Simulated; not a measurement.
Single-point calculation of CH$_{7}$FOSi$_{2}$

- system: CH$_{7}$FOSi$_{2}$, SMILES O[SiH2]C[SiH2]F
- method: RKS wB97X-V/def2-TZVPP

The geometry comes from this level: PBE0-D4/def2-TZVP.

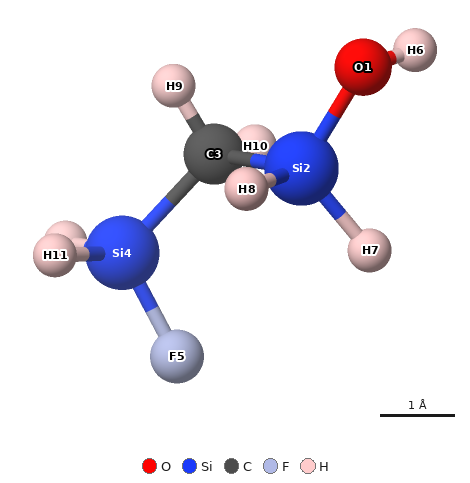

Fig. 1: The input geometry (ball-and-stick view, seen at a tilt; atoms are numbered from 1 in the order of the input).

Key numbers

- outcome: converged
- total energy: −21672.4354 eV
- SCF solution under orbital rotations: stable
- HOMO: −10.88 eV
- LUMO: 1.98 eV
- hardware: 4 threads of Arm Neoverse V1, 23 GiB of memory available, shared host
- wall time: 9 s (CPU time 34 s)
- peak memory: 0.9 GiB

Input
```yaml
crystal:
  periodic: [false, false, false]
  atoms:
    - {symbol: O, position_ang: [-1.430561, 2.021090, 1.124619]}
    - {symbol: Si, position_ang: [-0.522930, 1.250648, -0.017153]}
    - {symbol: C, position_ang: [-0.156494, -0.522293, 0.449698]}
    - {symbol: Si, position_ang: [1.151997, -1.367469, -0.555415]}
    - {symbol: F, position_ang: [0.789011, -1.242790, -2.113232]}
    - {symbol: H, position_ang: [-2.364001, 1.812913, 1.171431]}
    - {symbol: H, position_ang: [-1.215183, 1.268868, -1.333873]}
    - {symbol: H, position_ang: [0.743706, 2.017590, -0.090742]}
    - {symbol: H, position_ang: [0.186550, -0.530856, 1.492701]}
    - {symbol: H, position_ang: [-1.078271, -1.113064, 0.407471]}
    - {symbol: H, position_ang: [2.473479, -0.723599, -0.351977]}
    - {symbol: H, position_ang: [1.240795, -2.816037, -0.244128]}
basis:
  gaussian: {orbitals: def2-TZVPP}
hamiltonian: {xc: {name: wB97X-V}}
output: {orbitals: {seedname: orbitals}}
```

Launch command:
```bash
dft run in.yaml --threads 4 --pin off --events-out ev --progress --plain --max-ram 10444MiB
```

Log
```
Functional definition: wB97X-V
  name "wB97X-V"
  cite "Mardirossian & Head-Gordon, Phys. Chem. Chem. Phys. 16, 9904 (2014) doi:10.1039/C3CP54374A"
  cite "Becke, J. Chem. Phys. 107, 8554 (1997) doi:10.1063/1.475007"
  cite "Vydrov & Van Voorhis, J. Chem. Phys. 133, 244103 (2010) doi:10.1063/1.3521275"
  parameter omega = 0.3/bohr
  parameter cx = 0.167
  parameter cx1 = 0.603
  parameter cx2 = 1.194
  parameter css0 = 0.556
  parameter css1 = -0.257
  parameter cos0 = 1.219
  parameter cos1 = -1.850
  parameter b = 6.0
  parameter c = 0.01
  exchange = spin_sum(e_x_unif_sr(omega)*poly(b97_u_x, 1 - cx, cx1, cx2)) + cx*exact_x_sr(omega) + exact_x_lr(omega)
  correlation = spin_sum(e_c_pw_same_spin*poly(b97_u_same, css0, css1))
      + integral(e_c_pw_opposite_spin*poly(b97_u_opposite, cos0, cos1)) + vv10(b, c)
1482 factors; their error is unknown
344 factors; integrals over basis functions are off by at most 9.2e-6 eV
mean field evaluation 1: about -21665.8984 eV, gradient 6.2e1 eV
mean field evaluation 2: about -21666.2981 eV, gradient 6.3e1 eV
mean field evaluation 4: about -21672.3959 eV, gradient 2.3e0 eV
mean field evaluation 8: about -21672.4183 eV, gradient 4.7e-2 eV
mean field evaluation 16: about -21672.4354 eV, gradient 4.6e-5 eV
mean field -21672.43544690 eV, -796.4473125691 hartree, gradient 4.6e-5 eV, S^2 0.000000; 0 other end points of the search recorded, 0 dependent functions left out
reference -21672.43544463 eV, -796.4473124856 hartree; 29, 29 occupied and 246, 246 virtual orbitals, 1482 factors
Total energy: -21672.43544463 eV, -796.4473124856 hartree
```

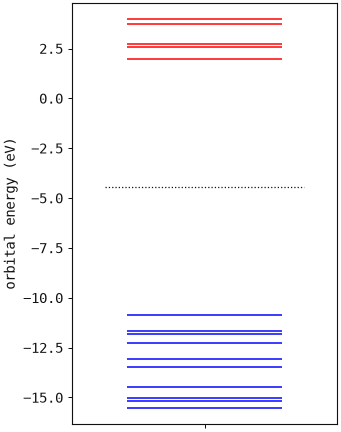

Fig. 2: Orbital energies near the frontier; the dotted line parts filled from empty levels, and levels within 0.02 eV of each other stand side by side. Highest filled −10.88 eV, lowest empty 1.98 eV, 12.86 eV apart.
